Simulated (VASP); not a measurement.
# MgNi3C: magnetic orders, part 2 of 5

Wanted: the lowest of several collinear orders of MgNi3C. The start is a cell from a database of measured crystal structures.

VASP 6.6.1, plane waves and PAW; the level of theory is named at each step.

Still holding for the runs below: The k-mesh is coarse for a metal. A U on the itinerant d states of such a compound is hard to justify; it moves the bands at the Fermi level.

So far: The structure; Magnetic order, start order fm, signs ++++++.

## Step 2: Magnetic order, start order fm, signs ++++++ (continued)

Level of this step: PBEsol, DFT+U (Ni d 2 eV), spin-polarised, from parallel moments; plane waves and PAW (Ni, Mg, C) (VASP).

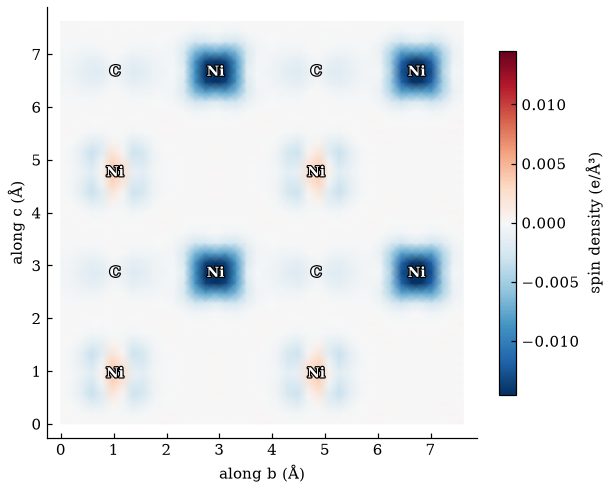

Spin density in the bc plane at fractional x = 0.500, with atoms of Ni and C within 0.2 Å of it. The map starts off the cell's origin, so that atoms lie inside it.

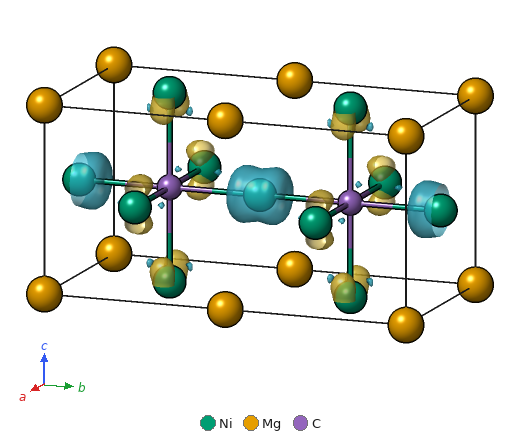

Surfaces of spin density = ±0.0029 e/Å³, which hold about 50 % of the integral of its size. The two colours are the two signs.

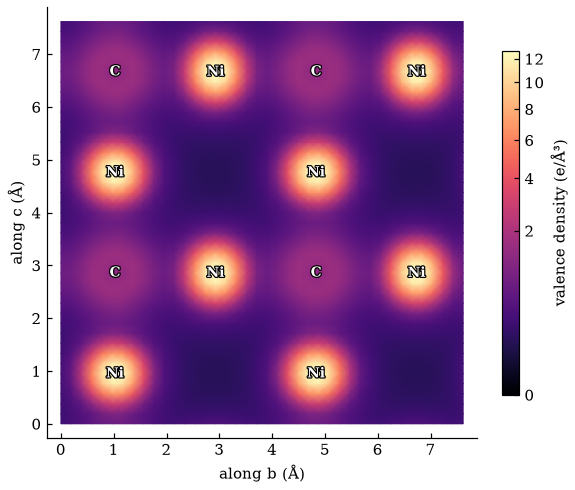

Valence density in the bc plane at fractional x = 0.500, with atoms of Ni and C within 0.2 Å of it. It is the smooth field of the valence electrons, not physical close to the nuclei. The map starts off the cell's origin, so that atoms lie inside it. The colour scale is stretched toward low values.

The largest moment at the end is 0.01 μB, and the moments of the cell sum to -0.01 μB.

## Step 3: Magnetic order, start order AFM 1, signs +++---

This step: PBEsol, DFT+U (Ni d 2 eV), spin-polarised, from moments of both signs; plane waves and PAW (Ni, Mg, C) (VASP 6.6.1).

INCAR

```
SYSTEM = MgNi3C
PREC = Accurate
ENCUT = 480
EDIFF = 1E-06
NELM = 150
ISMEAR = 0
SIGMA = 0.05
LREAL = .FALSE.
ALGO = Normal
GGA = PS
NBANDS = 56
ISPIN = 2
MAGMOM = 1 1 1 -1 -1 -1 0 0 0 0
LDAU = .TRUE.
LDAUTYPE = 2
LDAUL = 2 -1 -1
LDAUU = 2 0 0
LDAUJ = 0 0 0
LDAUPRINT = 1
LASPH = .TRUE.
LMAXMIX = 4
LORBIT = 11
LWAVE = .FALSE.
LCHARG = .TRUE.
KPAR = 2
AMIX = 0.2
BMIX = 1E-04
AMIX_MAG = 0.8
BMIX_MAG = 1E-04
```

POSCAR

```
MgNi3C
1.0
    3.8089000000      0.0000000000      0.0000000000
    0.0000000000      7.6178000000      0.0000000000
    0.0000000000      0.0000000000      3.8089000000
Ni Mg C
6 2 2
Direct
    0.5000000000      0.2500000000      0.0000000000
    0.5000000000      0.7500000000      0.0000000000
    0.5000000000      0.0000000000      0.5000000000
    0.5000000000      0.5000000000      0.5000000000
    0.0000000000      0.2500000000      0.5000000000
    0.0000000000      0.7500000000      0.5000000000
    0.0000000000      0.0000000000      0.0000000000
    0.0000000000      0.5000000000      0.0000000000
    0.5000000000      0.2500000000      0.5000000000
    0.5000000000      0.7500000000      0.5000000000
```

KPOINTS

```
Automatic mesh
0
Gamma
5 3 5
0 0 0
```

PAW data sets: Ni, Mg and C (PBE family, release 64).

On the command line:

```bash
$ mpirun -np 2 vasp_std
```

Output:

```text
[banner, memory and clock lines left out]
running    2 mpi-ranks, on    1 nodes
 distrk:  each k-point on    1 cores,    2 groups
 distr:  one band on    1 cores,    1 groups

 POSCAR found type information on POSCAR NiMgC
 POSCAR found :  3 types and      10 ions
 [... a notice as in an earlier step ...]

 LDA part: xc-table for (Slater+PW92), standard interpolation
 POSCAR, INCAR and KPOINTS ok, starting setup
 FFT: planning ... GRIDC
 FFT: planning ... GRID_SOFT
 FFT: planning ... GRID
 WAVECAR not read
 entering main loop
       N       E                     dE             d eps       ncg     rms          rms(c)
DAV:   1     0.545042647024E+03    0.54504E+03   -0.28932E+04  2728   0.154E+03
DAV:   2     0.607425941044E+01   -0.53897E+03   -0.49998E+03  2688   0.343E+02
DAV:   3    -0.602934368783E+02   -0.66368E+02   -0.62054E+02  3024   0.138E+02
DAV:   4    -0.632737955137E+02   -0.29804E+01   -0.29492E+01  2984   0.291E+01
DAV:   5    -0.633321138852E+02   -0.58318E-01   -0.58304E-01  2992   0.380E+00    0.337E+01
DAV:   6    -0.539246746429E+02    0.94074E+01   -0.23045E+01  3360   0.607E+01    0.147E+01
DAV:   7    -0.539706414286E+02   -0.45967E-01   -0.41900E+00  3376   0.220E+01    0.112E+01
DAV:   8    -0.541945308474E+02   -0.22389E+00   -0.26404E+00  3200   0.285E+01    0.107E+01
DAV:   9    -0.537792476109E+02    0.41528E+00   -0.82107E-01  3328   0.208E+01    0.444E+00
DAV:  10    -0.537414902782E+02    0.37757E-01   -0.30021E-01  3808   0.421E+00    0.126E+00
DAV:  11    -0.537431295417E+02   -0.16393E-02   -0.46754E-02  3568   0.150E+00    0.476E-01
DAV:  12    -0.537444544265E+02   -0.13249E-02   -0.68608E-03  3104   0.703E-01    0.241E-01
DAV:  13    -0.537444737992E+02   -0.19373E-04   -0.11911E-03  3112   0.325E-01    0.156E-01
DAV:  14    -0.537446206967E+02   -0.14690E-03   -0.62724E-04  3168   0.321E-01    0.861E-02
DAV:  15    -0.537446770062E+02   -0.56310E-04   -0.19802E-04  3360   0.197E-01    0.477E-02
DAV:  16    -0.537447117819E+02   -0.34776E-04   -0.83134E-05  4184   0.108E-01    0.332E-02
DAV:  17    -0.537447555545E+02   -0.43773E-04   -0.10466E-04  4584   0.103E-01    0.344E-02
DAV:  18    -0.537447960564E+02   -0.40502E-04   -0.11035E-04  4480   0.115E-01    0.324E-02
DAV:  19    -0.537448177557E+02   -0.21699E-04   -0.39940E-05  4024   0.530E-02    0.326E-02
DAV:  20    -0.537448324367E+02   -0.14681E-04   -0.14491E-05  2656   0.382E-02    0.321E-02
DAV:  21    -0.537449691948E+02   -0.13676E-03   -0.22283E-03  3768   0.544E-01    0.268E-02
DAV:  22    -0.537450560722E+02   -0.86877E-04   -0.61082E-04  4064   0.199E-01    0.273E-02
DAV:  23    -0.537450840073E+02   -0.27935E-04   -0.81708E-05  3992   0.684E-02    0.261E-02
DAV:  24    -0.537450887978E+02   -0.47905E-05   -0.11522E-05  2640   0.213E-02    0.246E-02
DAV:  25    -0.537451161828E+02   -0.27385E-04   -0.10204E-04  3456   0.114E-01    0.224E-02
DAV:  26    -0.537451749525E+02   -0.58770E-04   -0.18942E-03  3992   0.488E-01    0.268E-02
DAV:  27    -0.537452084465E+02   -0.33494E-04   -0.17739E-04  2808   0.771E-02    0.206E-02
DAV:  28    -0.537451633170E+02    0.45129E-04   -0.61969E-03  3616   0.892E-01    0.386E-02
DAV:  29    -0.537452680192E+02   -0.10470E-03   -0.46369E-04  2808   0.105E-01    0.267E-02
DAV:  30    -0.537452195365E+02    0.48483E-04   -0.20130E-03  3624   0.513E-01    0.193E-02
DAV:  31    -0.537452441885E+02   -0.24652E-04   -0.21893E-04  3936   0.792E-02    0.104E-02
DAV:  32    -0.537452519656E+02   -0.77771E-05   -0.42654E-05  3112   0.772E-02    0.105E-02
DAV:  33    -0.537452491341E+02    0.28315E-05   -0.10239E-05  2240   0.410E-02    0.121E-02
DAV:  34    -0.537452306527E+02    0.18481E-04   -0.18579E-04  3792   0.154E-01    0.155E-02
DAV:  35    -0.537452285413E+02    0.21114E-05   -0.34556E-05  3984   0.432E-02    0.136E-02
DAV:  36    -0.537452233017E+02    0.52397E-05   -0.14100E-05  1936   0.388E-02    0.147E-02
DAV:  37    -0.537452251271E+02   -0.18254E-05   -0.45180E-06  2272   0.206E-02    0.140E-02
DAV:  38    -0.537452270894E+02   -0.19624E-05   -0.19854E-06  1392   0.157E-02    0.131E-02
DAV:  39    -0.537452275799E+02   -0.49043E-06   -0.29587E-07  1392   0.385E-03
   1 F= -.53745228E+02 E0= -.53738653E+02  d E =-.131485E-01  mag=     0.0000
```

Elapsed: 3.3 min, on 2 MPI ranks of AMD EPYC 7R43, shared host; peak memory 0.53 GiB; 6.5 min of CPU time.

OUTCAR, selected parts (step 3):

```text
The static configuration has the point symmetry D_4h.

 Found     12 irreducible k-points:

   NELECT =      72.0000    total number of electrons

atom =   1  type =  1  l = 2

 onsite density matrix

spin component  1

  0.9024  0.0000 -0.0000 -0.0000  0.0000
  0.0000  0.8407 -0.0000 -0.0000 -0.0000
 -0.0000 -0.0000  0.8179  0.0000  0.0001
 -0.0000 -0.0000  0.0000  0.8470 -0.0000
  0.0000 -0.0000  0.0001 -0.0000  0.8939

spin component  2

  0.9010  0.0000 -0.0000 -0.0000  0.0000
  0.0000  0.8254 -0.0000 -0.0000 -0.0000
 -0.0000 -0.0000  0.8170  0.0000 -0.0003
 -0.0000 -0.0000  0.0000  0.8407 -0.0000
  0.0000 -0.0000 -0.0003 -0.0000  0.8939

 occupancies and eigenvectors

  o =  0.8170  v =  0.0000  0.0000  0.0000  0.0000  0.0000  0.0000 -0.0000 -1.0000 -0.0000 -0.0033      0.0000  0.0000  0.0000  0.0000  0.0000  0.0000  0.0000  0.0000  0.0000  0.0000
  o =  0.8179  v =  0.0000 -0.0000 -1.0000 -0.0000  0.0010  0.0000  0.0000  0.0000  0.0000  0.0000      0.0000  0.0000  0.0000  0.0000  0.0000  0.0000  0.0000  0.0000  0.0000  0.0000
  o =  0.8254  v =  0.0000  0.0000  0.0000  0.0000  0.0000  0.0000 -1.0000  0.0000 -0.0000  0.0000      0.0000  0.0000  0.0000  0.0000  0.0000  0.0000  0.0000  0.0000  0.0000  0.0000
  o =  0.8407  v =  0.0000  0.0000  0.0000  0.0000  0.0000  0.0000 -0.0000 -0.0000  1.0000  0.0000      0.0000  0.0000  0.0000  0.0000  0.0000  0.0000  0.0000  0.0000  0.0000  0.0000
  o =  0.8407  v =  0.0000 -1.0000  0.0000 -0.0000  0.0000  0.0000  0.0000  0.0000  0.0000  0.0000      0.0000  0.0000  0.0000  0.0000  0.0000  0.0000  0.0000  0.0000  0.0000  0.0000
  o =  0.8470  v =  0.0000  0.0000  0.0000 -1.0000  0.0000  0.0000  0.0000  0.0000  0.0000  0.0000      0.0000  0.0000  0.0000  0.0000  0.0000  0.0000  0.0000  0.0000  0.0000  0.0000
  o =  0.8939  v =  0.0000  0.0000  0.0010  0.0000  1.0000  0.0000  0.0000  0.0000  0.0000  0.0000      0.0000  0.0000  0.0000  0.0000  0.0000  0.0000  0.0000  0.0000  0.0000  0.0000
  o =  0.8939  v =  0.0000  0.0000  0.0000  0.0000  0.0000  0.0000  0.0000 -0.0033 -0.0000  1.0000      0.0000  0.0000  0.0000  0.0000  0.0000  0.0000  0.0000  0.0000  0.0000  0.0000
  o =  0.9010  v =  0.0000  0.0000  0.0000  0.0000  0.0000  1.0000  0.0000  0.0000  0.0000  0.0000      0.0000  0.0000  0.0000  0.0000  0.0000  0.0000  0.0000  0.0000  0.0000  0.0000
  o =  0.9024  v =  1.0000  0.0000  0.0000  0.0000  0.0000  0.0000  0.0000  0.0000  0.0000  0.0000      0.0000  0.0000  0.0000  0.0000  0.0000  0.0000  0.0000  0.0000  0.0000  0.0000

atom =   2  type =  1  l = 2

 onsite density matrix

spin component  1

  0.9024 -0.0000 -0.0000 -0.0000  0.0000
 -0.0000  0.8407 -0.0000 -0.0000 -0.0000
 -0.0000 -0.0000  0.8179  0.0000  0.0001
 -0.0000 -0.0000  0.0000  0.8470 -0.0000
  0.0000 -0.0000  0.0001 -0.0000  0.8939

spin component  2

  0.9010 -0.0000 -0.0000 -0.0000  0.0000
 -0.0000  0.8254 -0.0000 -0.0000 -0.0000
 -0.0000 -0.0000  0.8170  0.0000 -0.0003
 -0.0000 -0.0000  0.0000  0.8407 -0.0000
  0.0000 -0.0000 -0.0003 -0.0000  0.8939

 occupancies and eigenvectors

  o =  0.8170  v =  0.0000  0.0000  0.0000  0.0000  0.0000  0.0000 -0.0000 -1.0000  0.0000 -0.0033      0.0000  0.0000  0.0000  0.0000  0.0000  0.0000  0.0000  0.0000  0.0000  0.0000
  o =  0.8179  v =  0.0000 -0.0000 -1.0000  0.0000  0.0010  0.0000  0.0000  0.0000  0.0000  0.0000      0.0000  0.0000  0.0000  0.0000  0.0000  0.0000  0.0000  0.0000  0.0000  0.0000
  o =  0.8254  v =  0.0000  0.0000  0.0000  0.0000  0.0000  0.0000 -1.0000  0.0000  0.0000 -0.0000      0.0000  0.0000  0.0000  0.0000  0.0000  0.0000  0.0000  0.0000  0.0000  0.0000
  o =  0.8407  v =  0.0000  0.0000  0.0000  0.0000  0.0000  0.0000 -0.0000 -0.0000 -1.0000  0.0000      0.0000  0.0000  0.0000  0.0000  0.0000  0.0000  0.0000  0.0000  0.0000  0.0000
  o =  0.8407  v =  0.0000 -1.0000  0.0000 -0.0000 -0.0000  0.0000  0.0000  0.0000  0.0000  0.0000      0.0000  0.0000  0.0000  0.0000  0.0000  0.0000  0.0000  0.0000  0.0000  0.0000
  o =  0.8470  v =  0.0000  0.0000 -0.0000 -1.0000  0.0000  0.0000  0.0000  0.0000  0.0000  0.0000      0.0000  0.0000  0.0000  0.0000  0.0000  0.0000  0.0000  0.0000  0.0000  0.0000
  o =  0.8939  v =  0.0000 -0.0000  0.0010  0.0000  1.0000  0.0000  0.0000  0.0000  0.0000  0.0000      0.0000  0.0000  0.0000  0.0000  0.0000  0.0000  0.0000  0.0000  0.0000  0.0000
  o =  0.8939  v =  0.0000  0.0000  0.0000  0.0000  0.0000  0.0000  0.0000  0.0033 -0.0000 -1.0000      0.0000  0.0000  0.0000  0.0000  0.0000  0.0000  0.0000  0.0000  0.0000  0.0000
  o =  0.9010  v =  0.0000  0.0000  0.0000  0.0000  0.0000  1.0000  0.0000  0.0000  0.0000  0.0000      0.0000  0.0000  0.0000  0.0000  0.0000  0.0000  0.0000  0.0000  0.0000  0.0000
  o =  0.9024  v =  1.0000  0.0000  0.0000  0.0000  0.0000  0.0000  0.0000  0.0000  0.0000  0.0000      0.0000  0.0000  0.0000  0.0000  0.0000  0.0000  0.0000  0.0000  0.0000  0.0000

atom =   3  type =  1  l = 2

 onsite density matrix

spin component  1

  0.8413  0.0000  0.0000  0.0000  0.0000
  0.0000  0.8478  0.0000  0.0000  0.0000
  0.0000  0.0000  0.8705  0.0000 -0.0317
  0.0000  0.0000  0.0000  0.9009 -0.0000
  0.0000  0.0000 -0.0317 -0.0000  0.8328

spin component  2

  0.8478  0.0000  0.0000  0.0000  0.0000
  0.0000  0.8413  0.0000  0.0000  0.0000
  0.0000  0.0000  0.8697  0.0000 -0.0322
  0.0000  0.0000  0.0000  0.9009 -0.0000
[...]
spin component  1

  0.8254  0.0000  0.0000 -0.0000 -0.0000
  0.0000  0.9010  0.0000  0.0000 -0.0000
  0.0000  0.0000  0.8749 -0.0000  0.0332
 -0.0000  0.0000 -0.0000  0.8407  0.0000
 -0.0000 -0.0000  0.0332  0.0000  0.8360

spin component  2

  0.8407  0.0000  0.0000 -0.0000 -0.0000
  0.0000  0.9024  0.0000  0.0000 -0.0000
  0.0000  0.0000  0.8749 -0.0000  0.0329
 -0.0000  0.0000 -0.0000  0.8470  0.0000
 -0.0000 -0.0000  0.0329  0.0000  0.8370

 occupancies and eigenvectors

  o =  0.8170  v =  0.0000  0.0000  0.4971 -0.0000 -0.8677  0.0000  0.0000  0.0000  0.0000  0.0000      0.0000  0.0000  0.0000  0.0000  0.0000  0.0000  0.0000  0.0000  0.0000  0.0000
  o =  0.8179  v =  0.0000  0.0000  0.0000  0.0000  0.0000  0.0000  0.0000  0.5008 -0.0000 -0.8655      0.0000  0.0000  0.0000  0.0000  0.0000  0.0000  0.0000  0.0000  0.0000  0.0000
  o =  0.8254  v =  1.0000  0.0000  0.0000  0.0000  0.0000  0.0000  0.0000  0.0000  0.0000  0.0000      0.0000  0.0000  0.0000  0.0000  0.0000  0.0000  0.0000  0.0000  0.0000  0.0000
  o =  0.8407  v =  0.0000 -0.0000  0.0000  1.0000 -0.0000  0.0000  0.0000  0.0000  0.0000  0.0000      0.0000  0.0000  0.0000  0.0000  0.0000  0.0000  0.0000  0.0000  0.0000  0.0000
  o =  0.8407  v =  0.0000  0.0000  0.0000  0.0000  0.0000  1.0000  0.0000  0.0000  0.0000  0.0000      0.0000  0.0000  0.0000  0.0000  0.0000  0.0000  0.0000  0.0000  0.0000  0.0000
  o =  0.8470  v =  0.0000  0.0000  0.0000  0.0000  0.0000  0.0000 -0.0000  0.0000  1.0000 -0.0000      0.0000  0.0000  0.0000  0.0000  0.0000  0.0000  0.0000  0.0000  0.0000  0.0000
  o =  0.8939  v =  0.0000  0.0000  0.0000  0.0000  0.0000  0.0000  0.0000 -0.8655  0.0000 -0.5008      0.0000  0.0000  0.0000  0.0000  0.0000  0.0000  0.0000  0.0000  0.0000  0.0000
  o =  0.8939  v =  0.0000 -0.0000 -0.8677 -0.0000 -0.4971  0.0000  0.0000  0.0000  0.0000  0.0000      0.0000  0.0000  0.0000  0.0000  0.0000  0.0000  0.0000  0.0000  0.0000  0.0000
  o =  0.9010  v =  0.0000  1.0000 -0.0000  0.0000 -0.0000  0.0000  0.0000  0.0000  0.0000  0.0000      0.0000  0.0000  0.0000  0.0000  0.0000  0.0000  0.0000  0.0000  0.0000  0.0000
  o =  0.9024  v =  0.0000  0.0000  0.0000  0.0000  0.0000  0.0000  1.0000  0.0000  0.0000  0.0000      0.0000  0.0000  0.0000  0.0000  0.0000  0.0000  0.0000  0.0000  0.0000  0.0000

 E-fermi :   7.2904

 spin component 1
 k-point     1 :       0.0000    0.0000    0.0000
  band No.  band energies     occupation
    ...
     32       6.4787      1.00000
     33       6.5066      1.00000
     34       6.5074      1.00000
     35       6.5295      1.00000
     36       6.6846      1.00000
     37       7.5144      0.00000
     38       7.5292      0.00000
     39      10.5861      0.00000
     40      10.7669      0.00000
     41      11.5146      0.00000
    ...

 k-point     2 :       0.2000    0.0000    0.0000
  band No.  band energies     occupation
    ...
     32       6.2224      1.00000
     33       6.4789      1.00000
     34       6.5532      1.00000
     35       6.8298      1.00000
     36       6.8438      1.00000
     37       7.3630      0.02005
     38       7.9451      0.00000
     39       9.8871      0.00000
     40      10.8274      0.00000
     41      11.4759      0.00000
    ...

 k-point     3 :       0.4000    0.0000    0.0000
  band No.  band energies     occupation
    ...
     31       6.1043      1.00000
     32       6.2372      1.00000
     33       6.4794      1.00000
     34       6.5061      1.00000
     35       7.1975      0.99573
     36       7.4224      0.00010
     37       7.4270      0.00006
     38       7.7759      0.00000
     39       8.5499      0.00000
     40      10.7906      0.00000
    ...

 k-point     4 :       0.0000    0.3333    0.0000
  band No.  band energies     occupation
    ...
     34       6.5928      1.00000
     35       6.7118      1.00000
     36       6.7500      1.00000
     37       7.2329      0.94825
     38       7.2536      0.85128
     39      10.7826      0.00000
     40      10.8423      0.00000
     41      11.4401      0.00000
     42      11.6357      0.00000
     43      12.5942      0.00000
    ...

  Total       -5.8915331     -6.0241994     -5.8915331      0.0000000      0.0000000     -0.0000000
  in kB      -85.4102906    -87.3335698    -85.4102906      0.0000000      0.0000000     -0.0000000
  external PRESSURE =     -86.0513837 kB  Pullay stress =       0.0000000 kB

 POSITION                                       TOTAL-FORCE (eV/Angst)
 -----------------------------------------------------------------------------------
      1.90445      1.90445      0.00000         0.000000      0.000003      0.000000
      1.90445      5.71335      0.00000         0.000000     -0.000003      0.000000
      1.90445      0.00000      1.90445         0.000000      0.000000      0.000000
      1.90445      3.80890      1.90445         0.000000      0.000000      0.000000
      0.00000      1.90445      1.90445         0.000000     -0.000003      0.000000
      0.00000      5.71335      1.90445         0.000000      0.000003      0.000000
      0.00000      0.00000      0.00000         0.000000      0.000000      0.000000
      0.00000      3.80890      0.00000         0.000000      0.000000      0.000000
      1.90445      1.90445      1.90445         0.000000     -0.000000      0.000000
      1.90445      5.71335      1.90445         0.000000      0.000000      0.000000
 -----------------------------------------------------------------------------------
    total drift:                                0.000000      0.000000      0.000000

  FREE ENERGIE OF THE ION-ELECTRON SYSTEM (eV)
  ---------------------------------------------------
  free  energy   TOTEN  =       -53.7452275799 eV

  energy  without entropy=      -53.7320790883  energy(sigma->0) =      -53.73865333

 magnetization (x)
# of ion       s       p       d       tot
------------------------------------------
    1        0.000  -0.001   0.023   0.023
    2        0.000  -0.001   0.023   0.023
    3       -0.000  -0.000  -0.000  -0.000
    4        0.000   0.000   0.000   0.000
    5       -0.000   0.001  -0.023  -0.023
    6       -0.000   0.001  -0.023  -0.023
    7        0.000  -0.000   0.000  -0.000
    8       -0.000   0.000  -0.000   0.000
    9        0.000   0.000   0.000   0.000
   10        0.000   0.000   0.000   0.000
--------------------------------------------------
tot          0.000   0.000   0.000   0.000

[... 9 parts as in an earlier step ...]

[... 8 further parts left out ...]
```

This step gave:

```
electronic cycles   : 39
free energy (TOTEN) : -53.7452 eV
Fermi energy        : 7.290 eV
```

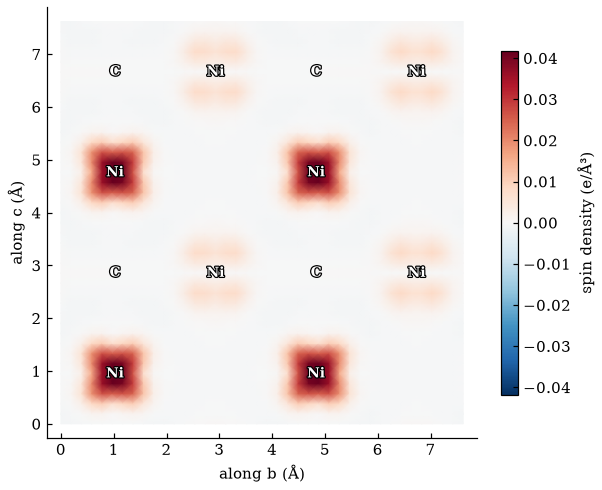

Spin density in the bc plane at fractional x = 0.500, with atoms of Ni and C within 0.2 Å of it. The map starts off the cell's origin, so that atoms lie inside it.

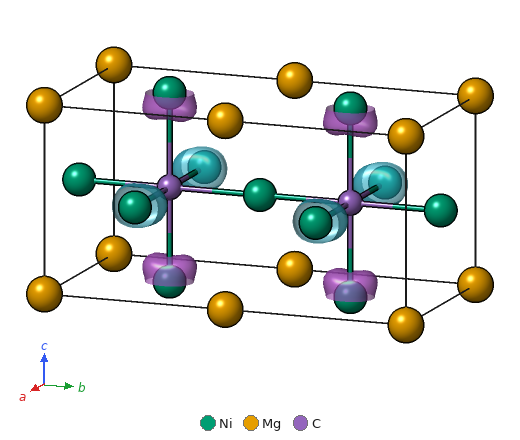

Surfaces of spin density = ±0.012 e/Å³, which hold about 50 % of the integral of its size. The two colours are the two signs.

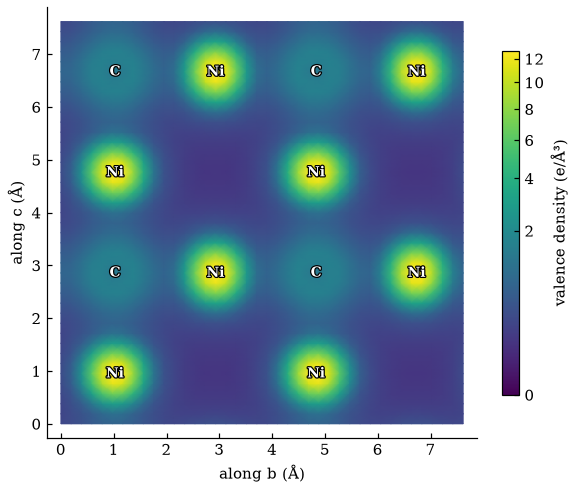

Valence density in the bc plane at fractional x = 0.500, with atoms of Ni and C within 0.2 Å of it. It is the smooth field of the valence electrons, not physical close to the nuclei. The map starts off the cell's origin, so that atoms lie inside it. The colour scale is stretched toward low values.

The largest moment at the end is 0.02 μB, and the moments of the cell sum to 0.00 μB.

[end of part 2 of 5]

[Lines on the potential files, build, host, timing and source positions are cut from VASP's logs without a mark.]

[Logs are printed without paths, hosts, clocks, repeated set-up lines and the standing remarks that a program may print on its own settings, such as how far it seeks lower states.]

[Hosts, paths, dates, database ids (printed as entryN), source tags and the programs' standing remarks are cut or masked in the printed files.]

[Runs that stopped without an error message from VASP are left out.]

[In band tables of VASP the shares of atoms and orbitals are scaled to a sum of 1 inside the atoms' spheres.]
